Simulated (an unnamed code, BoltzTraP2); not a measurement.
# Carriers in BN, part 2 of 3

How do electrons and holes move in BN? Find the band edges, their curvature and the transport coefficients against doping.

unnamed code; DFT LDA, scalar-relativistic, plane waves, PAW.

So far, gap on the ground-state mesh (eV): step 2 (a first look on a coarse mesh) 2.59; step 3 (relaxing cell and atoms, k-mesh 10×10×10) 3.32; step 4 (relaxing cell and atoms, k-mesh 12×12×12, smearing width 0.02 eV) 4.00.

## (5) Tight relaxation

The runs that follow take small differences, which need a base closer to rest than an ordinary relaxation gives.

The input, input.yaml:

```yaml
crystal:
  lattice:
    - [2.4778433292, 0.002170903, -0.2306844335]
    - [-1.2298412312, 2.1510893291, 0.2306990848]
    - [-0.9241378094, -0.9026872782, 3.2795852819]
  atoms:
    - { symbol: B, position: [0.9911374797, 0.991453138, -0.0060240784] }
    - { symbol: "N", position: [0.6570115203, 0.324430862, 0.9928290784] }
kpoints:
  mp_grid: { grid: [12, 12, 12] }
hamiltonian:
  xc: lda
scf:
  occupations: { method: fixed }
output:
  forces: true
  stress: true
  eigenvalues: true
relax:
  adjacent_minimum: "off"
  f_tol: 0.001
  max_steps: 60
  cell: { stress_tol: 0.01 }
```

Command:

```console
> dft run input.yaml --threads 2 --pin off --max-ram 5120MiB --backend cpu --events-out ev --progress --plain --runs-dir out
```

Numbers of over 12 decimals in the logs are rounded to 6 here.

The log of the run:

```text
[...]
--- Band table (eV; the first three rows and the last of 476) ---
[...]
--- Relaxed structure (8 steps of the walk, 8 accepted, 4 SCFs on fresh bases) ---
[...]
cell:  # Å, volume = 17.2864 Å³
    - [2.477213, 0.00242912, -0.237707]
    - [-1.229304, 2.150674, 0.237718]
    - [-0.933028, -0.897433, 3.282456]
  atoms:
    - { symbol: B, position: [0.991124, 0.991467, -0.00602329] }
    - { symbol: N, position: [0.657025, 0.324417, 0.992828] }
[key lines of the parts left out:]
SCF converged after 4 iterations
Free energy (F): -526.348074 eV
Fermi energy:    4.866030 eV
P = ⅓ Tr σ = 0.0008 GPa (0.008 kbar)
```

Elapsed: 43 s, on 2 threads of Arm Neoverse V2, shared host; peak memory 0.38 GiB.

The steps of the relaxation:

| step | energy less that of the first step (eV) | largest force component (eV/Å) | pressure (GPa) | volume (Å³) |
| --- | --- | --- | --- | --- |
| 1 | 0.0000 | 0.0031 | -0.01 | 17.29 |
| 2 | -0.0001 | 0.0020 | 0.00 | 17.27 |
| 3 | -0.0002 | 0.0007 | 0.00 | 17.25 |
| 4 | -0.0002 | 0.0045 | -0.01 | 17.26 |
| 5 | -0.0002 | 0.0001 | 0.00 | 17.26 |
| 6* | 0.0000 | 0.0001 | -0.02 | 17.26 |
| 7 | 0.0001 | 0.0000 | 0.00 | 17.27 |
| 8* | 0.0000 | 0.0000 | 0.01 | 17.27 |
| 9 | 0.0000 | 0.0000 | 0.00 | 17.28 |
| 10* | 0.0000 | 0.0000 | 0.00 | 17.28 |
| 11 | 0.0000 | 0.0000 | 0.00 | 17.29 |
| 12* | 0.0000 | 0.0000 | 0.00 | 17.29 |

Relaxation steps marked * repeat the geometry before them on a plane-wave basis chosen anew for their cell, so energy and pressure can jump there.

Forces are held to the 2 operations that the run works with; a distortion that breaks them can't arise in this run.

| cell as run | before | after | change |
| --- | --- | --- | --- |
| a (Å) | 2.489 | 2.489 | +0.0 % |
| b (Å) | 2.489 | 2.489 | +0.0 % |
| c (Å) | 3.525 | 3.529 | +0.1 % |
| α (°) | 90.32 | 90.02 | -0.3 % |
| β (°) | 110.34 | 110.63 | +0.3 % |
| volume (Å³/atom) | 8.65 | 8.64 | -0.0 % |

The relaxed structure:

```cif
data_structure
_symmetry_space_group_name_H-M 'P 1'
_symmetry_Int_Tables_number 1
_cell_length_a 2.4886
_cell_length_b 2.4886
_cell_length_c 3.5285
_cell_angle_alpha 90.018
_cell_angle_beta 110.629
_cell_angle_gamma 120.000
_cell_volume 17.29
loop_
_atom_site_label
_atom_site_type_symbol
_atom_site_fract_x
_atom_site_fract_y
_atom_site_fract_z
_atom_site_occupancy
B1 B 0.99112 0.99147 0.99398 1
N2 N 0.65703 0.32442 0.99283 1
```

Numbers from this step:

```yaml
pressure: 8.31e-4 GPa
volume_per_atom: 8.643 Å³
gap_on_the_ground_state_mesh: 4.033 eV
direct_gap_on_the_ground_state_mesh: 4.614 eV
```

## (6) Band mesh and path

A mesh of 10×10×10 points at fixed density shows where the extrema lie and feeds the interpolation.

The input, input.yaml:

```yaml
crystal:
  lattice:
    - [2.477213239, 0.0024291185, -0.2377066007]
    - [-1.2293043113, 2.1506735867, 0.2377178878]
    - [-0.9330284809, -0.89743348, 3.2824564068]
  atoms:
    - { symbol: B, position: [0.9911239995, 0.9914667125, -0.0060232881] }
    - { symbol: "N", position: [0.6570250005, 0.3244172875, 0.9928282881] }
kpoints:
  mp_grid: { grid: [12, 12, 12] }
  band_path:
    path:
      - [[0.0, 0.0, 0.0], [-0.34992456, -0.34992456, 0.34992456]]
      - [[0.34992456, -0.65007544, -0.34992456], [0.5, -0.5, -0.5], [0.0, 0.0, 0.0], [0.5, -0.5, 0.0], [0.30019759, -0.69980241, 0.19980241]]
      - [[-0.30019759, -0.30019759, 0.80019759], [0.0, 0.0, 0.5], [0.0, 0.0, 0.0]]
      - [[0.0, -0.5, 0.5], [0.0, 0.0, 0.0], [0.0, -0.5, 0.0]]
    npoints: 8
hamiltonian:
  xc: lda
scf:
  occupations: { method: gaussian, width: 0.01 }
  n_extra_bands: 8
output:
  eigenvalues: true
  boltztrap: { nscf_kmesh: [10, 10, 10] }
checkpoint:
  read: start.run
  write: ck
  compress: false
  write_wavefunctions: false
  write_every: 100000
```

The log of the run:

```text
[...]
Crystal: 2 atoms, lattice volume = 17.286 Å³
Basis set: ecut = 420 eV, 311 PW (Γ)
Bands: 12, of which v1, the nominal top of the filled ones, is band 4 counted from 1 (3 counted from 0)
Symmetry: 2 space group operations
[...]
k-points: 476 of 1728 (time reversal used)
[...]
SCF iter   6: F=-526.348074 eV  HF=-526.348074 eV  |F-HF|=0.00e0  |Δ(HF+E_count)|=    0.00e0  Δρ=1.37e-10  dr2=8.84e-19  ethr=1.00e-12  ⟨swp⟩=1.0  Hψ=13328  notcnv=0
SCF 1 converged in 6 iterations: F = -526.348074 eV  dr2 = 8.84e-19
[...]
NSCF: frozen V_eff on 76 k-points
[...]
SCF converged after 6 iterations
Free energy (F): -526.348074 eV
[...]
Internal energy: -526.348074 eV  (E = F + TS)
E sigma→0 (E₀):  -526.348074 eV
Fermi energy:    6.882397 eV
[...]
--- Band table (eV; the first three rows and the last of 476) ---
  k-point 0: bands = [-12.8497, 0.8430, 3.6048, 3.6049, 10.0331, 16.6127, 16.6130, 18.0910, ... 4 higher]
  k-point 1: bands = [-12.8258, 0.6243, 3.6023, 3.6023, 10.3942, 16.6055, 16.6058, 18.0815, ... 4 higher]
  k-point 2: bands = [-12.7590, 0.0834, 3.5974, 3.5974, 11.3471, 16.5874, 16.5875, 18.0539, ... 4 higher]
  k-point 475: bands = [-9.4387, -3.9342, 0.6899, 3.5684, 8.8987, 14.9165, 19.1932, 22.8860, ... 4 higher]
```

It took 6.1 s on 2 threads; peak memory 0.38 GiB.

Electronic bands along the path, in eV, zero at the Fermi level of the run; v1 is the highest filled band, c1 the lowest empty one:

| point | v2 | v1 | c1 | c2 |
| --- | --- | --- | --- | --- |
| Γ | -3.28 | -3.28 | 3.15 | 9.73 |
| C | -9.00 | -2.18 | 2.51 | 10.22 |
| jump to C2 | -9.00 | -2.18 | 2.51 | 10.22 |
| Y2 | -6.19 | -3.31 | 2.02 | 8.03 |
| Γ | -3.28 | -3.28 | 3.15 | 9.73 |
| M2 | -6.11 | -2.56 | 3.24 | 8.14 |
| D | -8.82 | -2.54 | 2.77 | 10.26 |
| jump to D2 | -8.82 | -2.54 | 2.77 | 10.26 |
| A | -3.31 | -3.31 | 8.41 | 9.63 |
| Γ | -3.28 | -3.28 | 3.15 | 9.73 |
| jump to L2 | -6.19 | -3.31 | 2.02 | 8.03 |
| Γ | -3.28 | -3.28 | 3.15 | 9.73 |
| V2 | -6.11 | -2.56 | 3.23 | 8.14 |

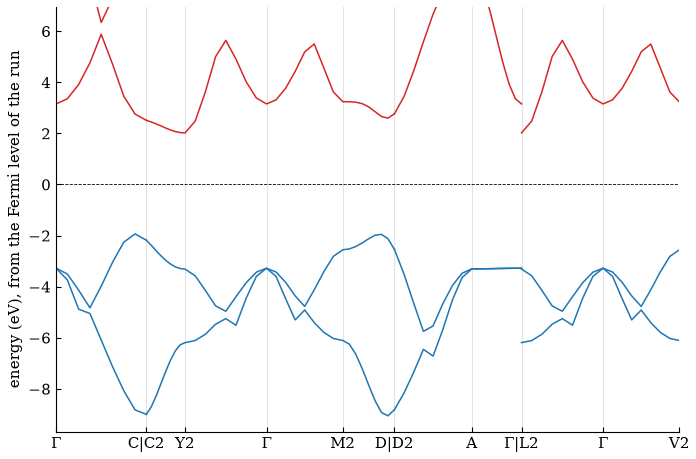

Electronic bands along the path; lines of filled and empty bands in two colours.

On this path the gap is indirect, 3.95 eV, with the valence top between Γ and C and the conduction bottom at Y2. The least direct gap is 4.61 eV.

## (7) Search between mesh points

An extremum need not lie on a mesh point. Small steps around each candidate give slope and curvature, and a Newton step moves towards the true extremum.

input.yaml, the sections that differ from step 6:

```yaml
kpoints:
  mp_grid: { grid: [12, 12, 12] }
output:
  eigenvalues: true
  eigenstates:
    kpoints:
      - [0.2, 0.4, 0.4]
      - [0.238429845, 0.380929387, 0.385525614]
      - [0.200037684, 0.433364125, 0.386077812]
      - [0.196312377, 0.403687798, 0.450921854]
      - [0.22720065, 0.41010704, 0.37992059]
      - [0.227147357, 0.362923042, 0.399609538]
      - [0.224566461, 0.389122707, 0.425772252]
      - [0.229781547, 0.383907374, 0.353757876]
      [... 49 more points cut here ...]
# crystal, hamiltonian, scf, checkpoint: as in step 6
```

The log of the run:

```text
[...]
Crystal: 2 atoms, lattice volume = 17.286 Å³
Basis set: ecut = 420 eV, 311 PW (Γ)
Bands: 12, of which v1, the nominal top of the filled ones, is band 4 counted from 1 (3 counted from 0)
Symmetry: 2 space group operations
[...]
k-points: 476 of 1728 (time reversal used)
[...]
SCF iter   6: F=-526.348074 eV  HF=-526.348074 eV  |F-HF|=0.00e0  |Δ(HF+E_count)|=    0.00e0  Δρ=1.37e-10  dr2=8.84e-19  ethr=1.00e-12  ⟨swp⟩=1.0  Hψ=13328  notcnv=0
SCF 1 converged in 6 iterations: F = -526.348074 eV  dr2 = 8.84e-19
[...]
SCF converged after 6 iterations
Free energy (F): -526.348074 eV
[...]
Internal energy: -526.348074 eV  (E = F + TS)
E sigma→0 (E₀):  -526.348074 eV
Fermi energy:    6.882397 eV
[...]
--- Band table (eV; the first three rows and the last of 476) ---
  k-point 0: bands = [-12.8497, 0.8430, 3.6048, 3.6049, 10.0331, 16.6127, 16.6130, 18.0910, ... 4 higher]
  k-point 1: bands = [-12.8258, 0.6243, 3.6023, 3.6023, 10.3942, 16.6055, 16.6058, 18.0815, ... 4 higher]
  k-point 2: bands = [-12.7590, 0.0834, 3.5974, 3.5974, 11.3471, 16.5874, 16.5875, 18.0539, ... 4 higher]
  k-point 475: bands = [-9.4387, -3.9342, 0.6899, 3.5684, 8.8987, 14.9165, 19.1932, 22.8860, ... 4 higher]
```

Elapsed: 4.8 s, on 2 threads; peak memory 0.38 GiB.

## (8) Locating the extrema

input.yaml, the sections that differ from step 7:

```yaml
output:
  eigenvalues: true
  eigenstates:
    kpoints:
      - [0.142090426, 0.428968989, 0.428914534]
      - [0.154900374, 0.422612118, 0.424089739]
      - [0.142102987, 0.440090364, 0.424273805]
      - [0.140861218, 0.430198255, 0.445888485]
      - [0.151157309, 0.432338002, 0.422221398]
      - [0.151139545, 0.416610003, 0.42878438]
      - [0.150279246, 0.425343225, 0.437505285]
      - [0.152017608, 0.42360478, 0.413500493]
      [... 49 more points cut here ...]
# crystal, kpoints, hamiltonian, scf, checkpoint: as in step 7
```

The log of the run:

```text
[...]
Crystal: 2 atoms, lattice volume = 17.286 Å³
Basis set: ecut = 420 eV, 311 PW (Γ)
Bands: 12, of which v1, the nominal top of the filled ones, is band 4 counted from 1 (3 counted from 0)
Symmetry: 2 space group operations
[...]
k-points: 476 of 1728 (time reversal used)
[...]
Fermi energy:    6.882397 eV
[...]
--- Band table (eV; the first three rows and the last of 476) ---
  k-point 0: bands = [-12.8497, 0.8430, 3.6048, 3.6049, 10.0331, 16.6127, 16.6130, 18.0910, ... 4 higher]
  k-point 1: bands = [-12.8258, 0.6243, 3.6023, 3.6023, 10.3942, 16.6055, 16.6058, 18.0815, ... 4 higher]
  k-point 2: bands = [-12.7590, 0.0834, 3.5974, 3.5974, 11.3471, 16.5874, 16.5875, 18.0539, ... 4 higher]
  k-point 475: bands = [-9.4387, -3.9342, 0.6899, 3.5684, 8.8987, 14.9165, 19.1932, 22.8860, ... 4 higher]
[key lines of the parts left out:]
SCF converged after 6 iterations
Free energy (F): -526.348074 eV
```

Wall time 4.8 s (2 threads); peak memory 0.38 GiB; 9.3 s of CPU time.

## (9) Effective masses

Central differences along 13 directions give the curvature at each extremum. Two step lengths are used, which the caption names.

input.yaml, the sections that differ from step 8:

```yaml
output:
  eigenvalues: true
  eigenstates:
    kpoints:
      - [-0.5, -0.5, -0.5]
      - [-0.496845914, -0.501565199, -0.501187969]
      - [-0.499996907, -0.497261677, -0.501142648]
      - [-0.500302657, -0.499697328, -0.495820647]
      - [-0.497767538, -0.499170476, -0.501647995]
      - [-0.497771911, -0.503043049, -0.500032047]
      - [-0.497983736, -0.500892741, -0.497884772]
      - [-0.497555713, -0.501320784, -0.50379527]
      [... 257 more points cut here ...]
# crystal, kpoints, hamiltonian, scf, checkpoint: as in step 8
```

The log of the run:

```text
[...]
Crystal: 2 atoms, lattice volume = 17.286 Å³
Basis set: ecut = 420 eV, 311 PW (Γ)
Bands: 12, of which v1, the nominal top of the filled ones, is band 4 counted from 1 (3 counted from 0)
Symmetry: 2 space group operations
[...]
k-points: 476 of 1728 (time reversal used)
[...]
SCF iter   6: F=-526.348074 eV  HF=-526.348074 eV  |F-HF|=0.00e0  |Δ(HF+E_count)|=    0.00e0  Δρ=1.37e-10  dr2=8.84e-19  ethr=1.00e-12  ⟨swp⟩=1.0  Hψ=13328  notcnv=0
SCF 1 converged in 6 iterations: F = -526.348074 eV  dr2 = 8.84e-19
[...]
SCF converged after 6 iterations
Free energy (F): -526.348074 eV
[...]
Internal energy: -526.348074 eV  (E = F + TS)
E sigma→0 (E₀):  -526.348074 eV
Fermi energy:    6.882397 eV
[...]
--- Band table (eV; the first three rows and the last of 476) ---
  k-point 0: bands = [-12.8497, 0.8430, 3.6048, 3.6049, 10.0331, 16.6127, 16.6130, 18.0910, ... 4 higher]
  k-point 1: bands = [-12.8258, 0.6243, 3.6023, 3.6023, 10.3942, 16.6055, 16.6058, 18.0815, ... 4 higher]
  k-point 2: bands = [-12.7590, 0.0834, 3.5974, 3.5974, 11.3471, 16.5874, 16.5875, 18.0539, ... 4 higher]
  k-point 475: bands = [-9.4387, -3.9342, 0.6899, 3.5684, 8.8987, 14.9165, 19.1932, 22.8860, ... 4 higher]
```

The job ended after 5.9 s (2 threads; peak memory 0.38 GiB; 12 s of CPU time).

This step gave:

```yaml
gap: 3.953 eV
least_direct_gap_at_the_extrema: 4.687 eV
```

Principal masses from central differences at 0.008 and 0.03 1/Å; none where several bands meet, where no mass tensor could be fitted or where the gap at the point is too small for a parabola. Band extrema:

| band | point | k1 | k2 | k3 | valleys in the zone | degeneracy | E - E_VBM (eV) | direct gap there (eV) | m1 (m_e) | m2 (m_e) | m3 (m_e) | DOS mass of one valley (m_e) | conductivity mass (m_e) | non-parabolicity (1/eV) |
| --- | --- | --- | --- | --- | --- | --- | --- | --- | --- | --- | --- | --- | --- | --- |
| conduction | Y_2 | -0.5 | -0.5 | -0.5 | 1 | 1 | 3.953 | 5.33 | 0.228 | 0.983 | 2.34 | 0.807 | 0.515 | - |
| conduction | L_2 | 0 | -0.5 | -0.5 | 2 | 1 | 3.955 | 5.332 | 0.209 | 0.899 | 2.62 | 0.789 | 0.477 | - |
| conduction | (0.12,-0.56,0.44) | 0.1228 | 0.4386 | 0.4386 | 4 | 1 | 4.091 | 5.232 | 0.233 | 1.05 | 4.76 | 1.05 | 0.549 | - |
| valence | (0.31,-0.61,0) | 0.3075 | 0.3865 | 0.0026 | 4 | 1 | 0 | 4.688 | 0.596 | 0.615 | 28.1 | 2.18 | 0.898 | - |
| valence | (0.31,0.31,-0.31) | 0.3067 | 0.3067 | -0.3067 | 2 | 1 | -9.00e-4 | 4.687 | 0.595 | 0.61 | 43.5 | 2.51 | 0.898 | - |

Cartesian directions of the cell. Directional masses, by row:

| band | point | branch from the edge | offset from the edge (eV) | m along 100 (m_e) | m along 010 (m_e) | m along 001 (m_e) | m along 110 (m_e) | m along 101 (m_e) | m along 011 (m_e) | m along 111 (m_e) |
| --- | --- | --- | --- | --- | --- | --- | --- | --- | --- | --- |
| conduction | Y_2 | 1 | 0 | 0.298 | 0.705 | 0.885 | 1.54 | 0.411 | 0.953 | 1.07 |
| conduction | L_2 | 1 | 0 | 2.45 | 0.224 | 0.721 | 0.408 | 1.01 | 0.251 | 0.353 |
| conduction | (0.12,-0.56,0.44) | 1 | 0 | 5.17 | 0.245 | 0.815 | 0.449 | 1.24 | 0.296 | 0.392 |
| valence | (0.31,-0.61,0) | 1 | 0 | 0.708 | 0.625 | 3.12 | 0.688 | 3.68 | 1.27 | 1.81 |
| valence | (0.31,0.31,-0.31) | 1 | 0 | 0.628 | 0.615 | 8.35 | 0.609 | 0.838 | 1.48 | 0.818 |

The refined gap is 3.953 eV, 80 meV under the value on the ground-state mesh, which misses an extremum.

(Continued in part 3 of 3.)

[Launcher and loader lines and one remark on files are left out of these logs.]

[Logs are printed without paths, hosts, clocks, repeated set-up lines and the standing remarks that a program may print on its own settings, such as how far it seeks lower states.]

[Hosts, paths, dates, database ids (printed as entryN), source tags and the programs' standing remarks are cut or masked in the printed files.]
